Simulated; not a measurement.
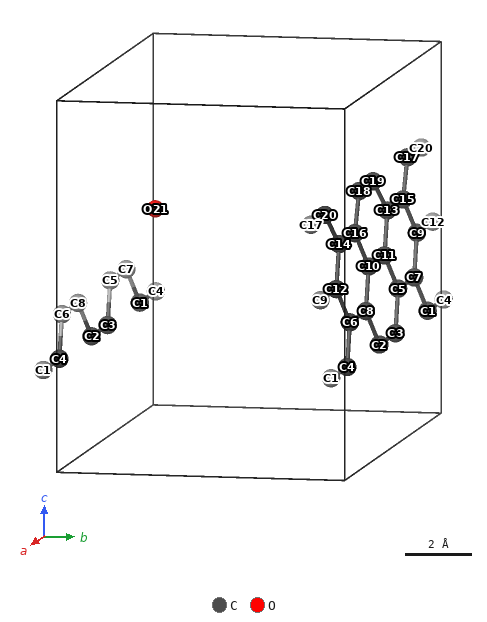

Figure 1. The input geometry (ball-and-stick view of the cell of the calculation, with the vacuum cut short, seen slightly off an axis; neighbours outside the cell are drawn fainter; atoms are numbered from 1 in the order of the input).

# C20O: geometry relaxation (part 1 of 3)

System: C20O (slab, 21 atoms in the cell).
Method: DFT PBE, scalar-relativistic, plane waves, PAW, PAW set soft_1, no spin polarisation.

The structure derives from a Materials Project entry. The input holds or restrains some coordinates. Figures and captions count atoms from 1; the log counts them from 0 in places.

### Log
```
Engine: dft, aarch64-unknown-linux-gnu
Pseudopotentials: kind: paw
Pseudopotential: C, paw, valence charge 4, recommended cutoff 420 eV (normal), [file]
Pseudopotential: O, paw, valence charge 6, recommended cutoff 420 eV (normal), [file]
Functional definition: PBE
  parameter kappa = 0.804
  parameter beta = 0.06672455060314922
  exchange = pbe_x(kappa = kappa, mu = beta*pi^2/3)
  correlation = pbe_c(beta = beta)
Crystal: 21 atoms, lattice volume = 1491.912 Å³
Basis set: ecut = 420 eV, 29123 PW (Γ), exchange–correlation on 120×120×288 points (8 copies of the dense FFT grid, shifted against one another)
Bands: 64, of which v1, the nominal top of the filled ones, is band 43 counted from 1 (42 counted from 0)
Symmetry: 1 space group operations
Space group: P1 (ITA 1), of the structure as read, at distance tolerance 1.1e-4 Å
k-points: 7 of 12 (time reversal used)
Non-local potential: C, projectors of the file, l = 0: 2, l = 1: 2, l = 2: 1
Non-local potential: O, projectors of the file, l = 0: 2, l = 1: 2, l = 2: 1
PAW form: soft (Blöchl's): semilocal exchange-correlation on the pseudo side does not see the compensation charge
PAW one-centre angular grid: C, 110 points (default); XC on 64 Gauss nodes
PAW one-centre angular grid: O, 110 points (default); XC on 64 Gauss nodes
Initial density: superposition of atomic densities (neutral atoms: chi_scale 0, normalization atom)
Initial wavefunctions: pseudopotential atomic-orbital guess
Functional: x = pbe(κ = 0.804, μ = 0.2195149727645171), c = pbe(β = 0.06672455060314922)
SCF iter   1: F=—  HF=-5573.370195 eV  |F-HF|=—  |Δ(HF+E_count)|=         —  Δρ=4.83e-2  dr2=3.29e1  ethr=3.10e-3  p=0.000 e·Å  D=1.11e-7 V/Å  ΔV_dip=-0.00 eV  dr2_dipole=1.52e-1  V_vac-E_F(+/−)=8.59/8.59 eV  ⟨swp⟩=12.6  Hψ=2890  notcnv=0  defer=41
efield: sawtooth ramp at fractional position 0.7951 (placed from the atoms, in the widest stretch of the axis that holds none; the zero of the levels goes with the place), width 0.0400; the density the first Hamiltonian is built on has a dipole p = 0.000 e·Å; the dipole correction subtracts the counter field D = 1.11e-7 V/Å, which shifts the + side's vacuum level by -0.00 eV against the − side's; the planar-averaged density in the ramp window peaks in size at 2.2e-7 e/Å³
preconditioner: auto → LDOS  [insulator: Δε(μ)=0.181 eV  Ē_g=13.099 eV  σ=0.100 eV  W_gap=0.80  n_scr=118 (ndim 8)  ℏωp=8.7 eV  f_vac=0.770  D(μ)=2.56/eV (n_scr^D=2)  ε∞_Penn≈1.4  β→1.0]
SCF iter   2: F=—  HF=-5566.741177 eV  |F-HF|=—  |Δ(HF+E_count)|=    6.63e0  Δρ=5.00e-2  dr2=6.35e1  ethr=3.10e-3  p=0.177 e·Å  D=2.15e-2 V/Å  ΔV_dip=-0.44 eV  dr2_dipole=2.74e0  V_vac-E_F(+/−)=3.78/4.22 eV  ⟨swp⟩=4.0  Hψ=1164  notcnv=0  defer=105
SCF iter   3: F=—  HF=-5561.322034 eV  |F-HF|=—  |Δ(HF+E_count)|=    5.42e0  Δρ=1.16e-2  dr2=1.51e0  ethr=3.10e-3  p=0.135 e·Å  D=1.64e-2 V/Å  ΔV_dip=-0.33 eV  dr2_dipole=3.37e-2  V_vac-E_F(+/−)=6.15/6.48 eV  ⟨swp⟩=3.0  Hψ=1006  notcnv=0  defer=79
SCF iter   4: F=—  HF=-5561.187991 eV  |F-HF|=—  |Δ(HF+E_count)|=   1.34e-1  Δρ=3.34e-3  dr2=1.60e-1  ethr=1.75e-3  p=0.135 e·Å  D=1.63e-2 V/Å  ΔV_dip=-0.33 eV  dr2_dipole=4.20e-3  V_vac-E_F(+/−)=5.94/6.27 eV  ⟨swp⟩=1.9  Hψ=534  notcnv=0  defer=83
SCF iter   5: F=—  HF=-5561.186018 eV  |F-HF|=—  |Δ(HF+E_count)|=   1.97e-3  Δρ=2.83e-3  dr2=8.12e-2  ethr=1.86e-4  p=0.136 e·Å  D=1.65e-2 V/Å  ΔV_dip=-0.33 eV  dr2_dipole=2.76e-3  V_vac-E_F(+/−)=5.85/6.19 eV  ⟨swp⟩=2.0  Hψ=570  notcnv=0  defer=87
SCF iter   6: F=—  HF=-5561.179522 eV  |F-HF|=—  |Δ(HF+E_count)|=   6.50e-3  Δρ=6.51e-4  dr2=7.89e-3  ethr=9.45e-5  p=0.139 e·Å  D=1.69e-2 V/Å  ΔV_dip=-0.34 eV  dr2_dipole=3.61e-4  V_vac-E_F(+/−)=5.85/6.19 eV  ⟨swp⟩=1.3  Hψ=359  notcnv=0  defer=87
SCF iter   7: F=—  HF=-5561.179426 eV  |F-HF|=—  |Δ(HF+E_count)|=   9.61e-5  Δρ=3.20e-4  dr2=2.16e-3  ethr=9.18e-6  p=0.140 e·Å  D=1.70e-2 V/Å  ΔV_dip=-0.34 eV  dr2_dipole=8.54e-5  V_vac-E_F(+/−)=5.85/6.19 eV  ⟨swp⟩=2.3  Hψ=604  notcnv=0  defer=89
SCF iter   8: F=—  HF=-5561.179450 eV  |F-HF|=—  |Δ(HF+E_count)|=   2.41e-5  Δρ=9.16e-5  dr2=1.21e-4  ethr=2.51e-6  p=0.140 e·Å  D=1.70e-2 V/Å  ΔV_dip=-0.34 eV  dr2_dipole=2.84e-6  V_vac-E_F(+/−)=5.85/6.19 eV  ⟨swp⟩=1.0  Hψ=394  notcnv=0  defer=89
SCF iter   9: F=—  HF=-5561.179485 eV  |F-HF|=—  |Δ(HF+E_count)|=   3.41e-5  Δρ=6.19e-5  dr2=5.88e-5  ethr=1.41e-7  p=0.139 e·Å  D=1.69e-2 V/Å  ΔV_dip=-0.34 eV  dr2_dipole=7.49e-7  V_vac-E_F(+/−)=5.85/6.19 eV  ⟨swp⟩=2.0  Hψ=578  notcnv=0  defer=89
SCF iter  10: F=-5561.179484 eV  HF=-5561.179485 eV  |F-HF|=1.13e-6  |Δ(HF+E_count)|=   8.38e-7  Δρ=1.99e-5  dr2=9.90e-6  ethr=1.82e-8  p=0.139 e·Å  D=1.69e-2 V/Å  ΔV_dip=-0.34 eV  dr2_dipole=1.89e-7  V_vac-E_F(+/−)=5.85/6.19 eV  ⟨swp⟩=29.1  Hψ=3779  notcnv=0
SCF 1 converged in 10 iterations: F = -5561.179484 eV  dr2 = 9.90e-6
  greatest PAW one-centre occupation: 0.885 electrons in one spin orbital (limit 2), on the O atom at site 20 (counted from 0), in its partial waves of l = 0
relax step   1: F+E_penalty+E_count = -5561.17948433 eV  Δ(F+E_penalty+E_count) = +0.000e0 eV  max|allowed force component| = 2.472e-1 eV/Å  Δτ_max = 0.0000 Å  (10 SCF iters, dr2 threshold 1.56e-5 eV, accepted)
Initial density: handed on by an earlier stage of this run
Initial wavefunctions: those handed on with the density
iter 1 solved again at ethr=1.06e-4 eV; its pass at ethr=3.10e-3 eV (dr2=9.10e-2 eV) is discarded
SCF iter   1: F=—  HF=-5561.214609 eV  |F-HF|=—  |Δ(HF+E_count)|=         —  Δρ=4.26e-3  dr2=8.80e-2  ethr=1.06e-4  p=0.139 e·Å  D=1.69e-2 V/Å  ΔV_dip=-0.34 eV  dr2_dipole=1.39e-3  V_vac-E_F(+/−)=5.83/6.17 eV  ⟨swp⟩=1.0  Hψ=1133  notcnv=0  defer=85
efield: sawtooth ramp at fractional position 0.7951 (handed on by an earlier solve), width 0.0400; the density the first Hamiltonian is built on has a dipole p = 0.139 e·Å; the dipole correction subtracts the counter field D = 1.69e-2 V/Å, which shifts the + side's vacuum level by -0.34 eV against the − side's; the planar-averaged density in the ramp window peaks in size at 4.6e-7 e/Å³
preconditioner: auto → LDOS  [insulator: Δε(μ)=0.139 eV  Ē_g=12.079 eV  σ=0.100 eV  W_gap=0.67  n_scr=118 (ndim 8)  ℏωp=8.9 eV  f_vac=0.790  D(μ)=9.11/eV (n_scr^D=32)  ε∞_Penn≈1.5  β→1.0]
SCF iter   2: F=—  HF=-5561.217820 eV  |F-HF|=—  |Δ(HF+E_count)|=   3.21e-3  Δρ=4.40e-3  dr2=1.00e-1  ethr=1.02e-4  p=0.148 e·Å  D=1.80e-2 V/Å  ΔV_dip=-0.36 eV  dr2_dipole=1.65e-3  V_vac-E_F(+/−)=5.81/6.18 eV  ⟨swp⟩=2.0  Hψ=627  notcnv=0  defer=85
SCF iter   3: F=—  HF=-5561.205898 eV  |F-HF|=—  |Δ(HF+E_count)|=   1.19e-2  Δρ=6.40e-4  dr2=2.47e-3  ethr=1.02e-4  p=0.148 e·Å  D=1.79e-2 V/Å  ΔV_dip=-0.36 eV  dr2_dipole=4.19e-5  V_vac-E_F(+/−)=5.82/6.19 eV  ⟨swp⟩=1.3  Hψ=359  notcnv=0  defer=85
SCF iter   4: F=—  HF=-5561.207698 eV  |F-HF|=—  |Δ(HF+E_count)|=   1.80e-3  Δρ=2.43e-4  dr2=7.55e-4  ethr=2.87e-6  p=0.150 e·Å  D=1.82e-2 V/Å  ΔV_dip=-0.37 eV  dr2_dipole=4.64e-5  V_vac-E_F(+/−)=5.82/6.19 eV  ⟨swp⟩=2.4  Hψ=537  notcnv=0  defer=85
SCF iter   5: F=—  HF=-5561.207843 eV  |F-HF|=—  |Δ(HF+E_count)|=   1.45e-4  Δρ=1.01e-4  dr2=1.12e-4  ethr=8.77e-7  p=0.152 e·Å  D=1.84e-2 V/Å  ΔV_dip=-0.37 eV  dr2_dipole=4.79e-6  V_vac-E_F(+/−)=5.82/6.19 eV  ⟨swp⟩=1.3  Hψ=359  notcnv=0  defer=85
SCF iter   6: F=—  HF=-5561.207947 eV  |F-HF|=—  |Δ(HF+E_count)|=   1.05e-4  Δρ=3.80e-5  dr2=2.12e-5  ethr=1.31e-7  p=0.153 e·Å  D=1.85e-2 V/Å  ΔV_dip=-0.38 eV  dr2_dipole=1.19e-6  V_vac-E_F(+/−)=5.81/6.19 eV  ⟨swp⟩=2.3  Hψ=471  notcnv=0  defer=85
SCF iter   7: F=—  HF=-5561.207936 eV  |F-HF|=—  |Δ(HF+E_count)|=   1.16e-5  Δρ=1.79e-5  dr2=5.49e-6  ethr=2.47e-8  p=0.153 e·Å  D=1.86e-2 V/Å  ΔV_dip=-0.38 eV  dr2_dipole=1.07e-8  V_vac-E_F(+/−)=5.81/6.19 eV  ⟨swp⟩=2.6  Hψ=542  notcnv=0  defer=85
SCF iter   8: F=—  HF=-5561.207950 eV  |F-HF|=—  |Δ(HF+E_count)|=   1.48e-5  Δρ=1.41e-5  dr2=4.49e-6  ethr=4.44e-9  p=0.154 e·Å  D=1.86e-2 V/Å  ΔV_dip=-0.38 eV  dr2_dipole=3.54e-8  V_vac-E_F(+/−)=5.81/6.19 eV  ⟨swp⟩=15.9  Hψ=2305  notcnv=0
SCF iter   9: F=-5561.207957 eV  HF=-5561.207957 eV  |F-HF|=4.06e-7  |Δ(HF+E_count)|=   6.60e-6  Δρ=8.95e-6  dr2=1.63e-6  ethr=4.44e-9  p=0.154 e·Å  D=1.86e-2 V/Å  ΔV_dip=-0.38 eV  dr2_dipole=2.09e-8  V_vac-E_F(+/−)=5.81/6.19 eV  ⟨swp⟩=12.4  Hψ=1744  notcnv=0
SCF 2 converged in 9 iterations: F = -5561.207957 eV  dr2 = 1.63e-6
relax step   2: F+E_penalty+E_count = -5561.20795749 eV  Δ(F+E_penalty+E_count) = -2.847e-2 eV  max|allowed force component| = 3.618e-1 eV/Å  Δτ_max = 0.0933 Å  (9 SCF iters, dr2 threshold 3.82e-6 eV, accepted)
[... from here on the SCF iterations and repeated set-up lines of each step are left out, up to the last step ...]
SCF 3 converged in 10 iterations: F = -5561.296595 eV  dr2 = 1.65e-7
relax step   3: F+E_penalty+E_count = -5561.29659508 eV  Δ(F+E_penalty+E_count) = -8.864e-2 eV  max|allowed force component| = 5.214e-1 eV/Å  Δτ_max = 0.1950 Å  (10 SCF iters, dr2 threshold 8.18e-6 eV, accepted)
SCF 4 converged in 8 iterations: F = -5561.400902 eV  dr2 = 1.93e-6
relax step   4: F+E_penalty+E_count = -5561.40090201 eV  Δ(F+E_penalty+E_count) = -1.043e-1 eV  max|allowed force component| = 5.277e-1 eV/Å  Δτ_max = 0.1950 Å  (8 SCF iters, dr2 threshold 1.00e-4 eV, accepted)
SCF 5 converged in 7 iterations: F = -5561.497575 eV  dr2 = 2.35e-5
relax step   5: F+E_penalty+E_count = -5561.49757458 eV  Δ(F+E_penalty+E_count) = -9.667e-2 eV  max|allowed force component| = 4.608e-1 eV/Å  Δτ_max = 0.1950 Å  (7 SCF iters, dr2 threshold 1.00e-4 eV, accepted)
SCF 6 converged in 7 iterations: F = -5561.580826 eV  dr2 = 3.57e-5
relax step   6: F+E_penalty+E_count = -5561.58082619 eV  Δ(F+E_penalty+E_count) = -8.325e-2 eV  max|allowed force component| = 3.989e-1 eV/Å  Δτ_max = 0.1950 Å  (7 SCF iters, dr2 threshold 1.00e-4 eV, accepted)
SCF 7 converged in 8 iterations: F = -5561.656614 eV  dr2 = 1.26e-5
relax step   7: F+E_penalty+E_count = -5561.65661352 eV  Δ(F+E_penalty+E_count) = -7.579e-2 eV  max|allowed force component| = 3.877e-1 eV/Å  Δτ_max = 0.1950 Å  (8 SCF iters, dr2 threshold 1.00e-4 eV, accepted)
SCF 8 converged in 8 iterations: F = -5561.734373 eV  dr2 = 6.14e-6
relax step   8: F+E_penalty+E_count = -5561.73437323 eV  Δ(F+E_penalty+E_count) = -7.776e-2 eV  max|allowed force component| = 4.070e-1 eV/Å  Δτ_max = 0.1950 Å  (8 SCF iters, dr2 threshold 1.00e-4 eV, accepted)
SCF 9 converged in 7 iterations: F = -5561.810062 eV  dr2 = 5.84e-6
relax step   9: F+E_penalty+E_count = -5561.81006206 eV  Δ(F+E_penalty+E_count) = -7.569e-2 eV  max|allowed force component| = 3.464e-1 eV/Å  Δτ_max = 0.1950 Å  (7 SCF iters, dr2 threshold 1.00e-4 eV, accepted)
SCF 10 converged in 7 iterations: F = -5561.859378 eV  dr2 = 3.17e-6
relax step  10: F+E_penalty+E_count = -5561.85937844 eV  Δ(F+E_penalty+E_count) = -4.932e-2 eV  max|allowed force component| = 1.360e-1 eV/Å  Δτ_max = 0.1950 Å  (7 SCF iters, dr2 threshold 8.69e-5 eV, accepted)
SCF 11 converged in 7 iterations: F = -5561.865835 eV  dr2 = 1.13e-6
relax step  11: F+E_penalty+E_count = -5561.86583482 eV  Δ(F+E_penalty+E_count) = -6.456e-3 eV  max|allowed force component| = 2.193e-2 eV/Å  Δτ_max = 0.0818 Å  (7 SCF iters, dr2 threshold 2.85e-6 eV, accepted)
iter 1 solved again at ethr=1.33e-9 eV; its pass at ethr=3.10e-3 eV (dr2=1.14e-6 eV) is discarded
SCF iter   1: F=—  HF=-5561.865817 eV  |F-HF|=—  |Δ(HF+E_count)|=         —  Δρ=7.55e-6  dr2=1.15e-6  ethr=1.33e-9  p=0.291 e·Å  D=3.53e-2 V/Å  ΔV_dip=-0.72 eV  dr2_dipole=2.12e-9  V_vac-E_F(+/−)=5.53/6.25 eV  ⟨swp⟩=1.0  Hψ=1092  notcnv=0
efield: sawtooth ramp at fractional position 0.7951 (handed on by an earlier solve), width 0.0400; the density the first Hamiltonian is built on has a dipole p = 0.291 e·Å; the dipole correction subtracts the counter field D = 3.53e-2 V/Å, which shifts the + side's vacuum level by -0.72 eV against the − side's; the planar-averaged density in the ramp window peaks in size at 3.8e-7 e/Å³
preconditioner: auto → LDOS  [insulator: Δε(μ)=0.206 eV  Ē_g=12.167 eV  σ=0.100 eV  W_gap=0.86  n_scr=118 (ndim 8)  ℏωp=8.9 eV  f_vac=0.792  D(μ)=4.90/eV (n_scr^D=8)  ε∞_Penn≈1.5  β→1.0]
SCF iter   2: F=—  HF=-5561.865833 eV  |F-HF|=—  |Δ(HF+E_count)|=   1.60e-5  Δρ=4.30e-6  dr2=2.96e-7  ethr=1.33e-9  p=0.291 e·Å  D=3.53e-2 V/Å  ΔV_dip=-0.72 eV  dr2_dipole=7.16e-9  V_vac-E_F(+/−)=5.53/6.25 eV  ⟨swp⟩=2.4  Hψ=570  notcnv=0
SCF iter   3: F=—  HF=-5561.865835 eV  |F-HF|=—  |Δ(HF+E_count)|=   1.40e-6  Δρ=3.29e-6  dr2=2.32e-7  ethr=1.16e-10  p=0.291 e·Å  D=3.53e-2 V/Å  ΔV_dip=-0.72 eV  dr2_dipole=2.91e-10  V_vac-E_F(+/−)=5.53/6.25 eV  ⟨swp⟩=12.4  Hψ=2064  notcnv=0
SCF iter   4: F=-5561.865836 eV  HF=-5561.865836 eV  |F-HF|=1.62e-7  |Δ(HF+E_count)|=   7.32e-7  Δρ=1.55e-6  dr2=4.91e-8  ethr=1.16e-10  p=0.291 e·Å  D=3.53e-2 V/Å  ΔV_dip=-0.72 eV  dr2_dipole=2.38e-12  V_vac-E_F(+/−)=5.53/6.25 eV  ⟨swp⟩=8.9  Hψ=1973  notcnv=0
SCF 12 converged in 4 iterations: F = -5561.865836 eV  dr2 = 4.91e-8
relax step  12: F+E_penalty+E_count = -5561.86583568 eV  Δ(F+E_penalty+E_count) = -8.621e-7 eV  max|allowed force component| = 2.196e-2 eV/Å  Δτ_max = 0.0000 Å  (4 SCF iters, accepted)
```

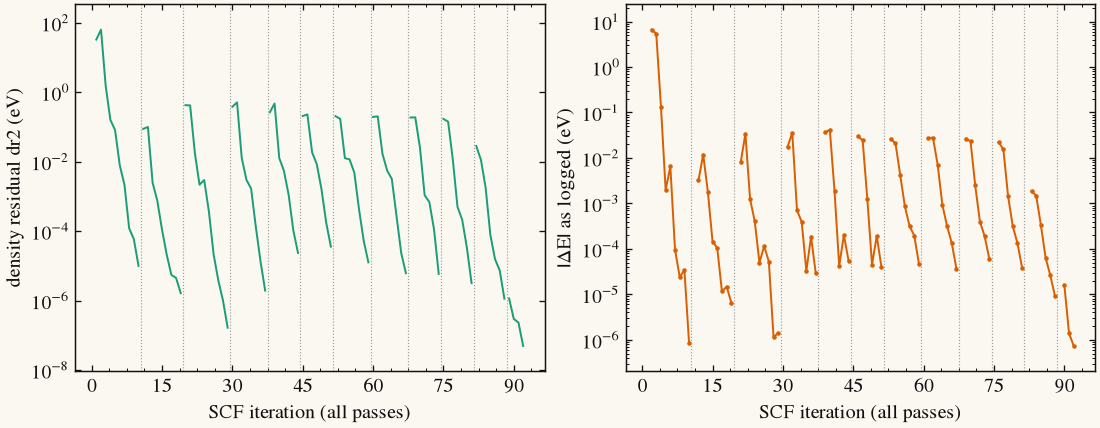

Figure 2. Convergence of the self-consistent field: density residual dr2 and size of the energy change against the SCF iteration. The dotted lines part the SCF passes of the relaxation: geometry steps, rejected trials and re-solves on a re-selected basis. The 12 passes take 4 to 10 iterations each, 92 in all.

Cost: the PBE relaxation behind this (21 atoms in its input) took 3.9 min on 4 threads of Arm Neoverse V1, with a peak memory of 2.3 GiB. The command was `dft run input.yaml --threads 4 --pin off --max-ram 12288MiB --backend cpu --events-out ev --progress --plain --runs-dir out`. The host was shared, and the program was a development build.
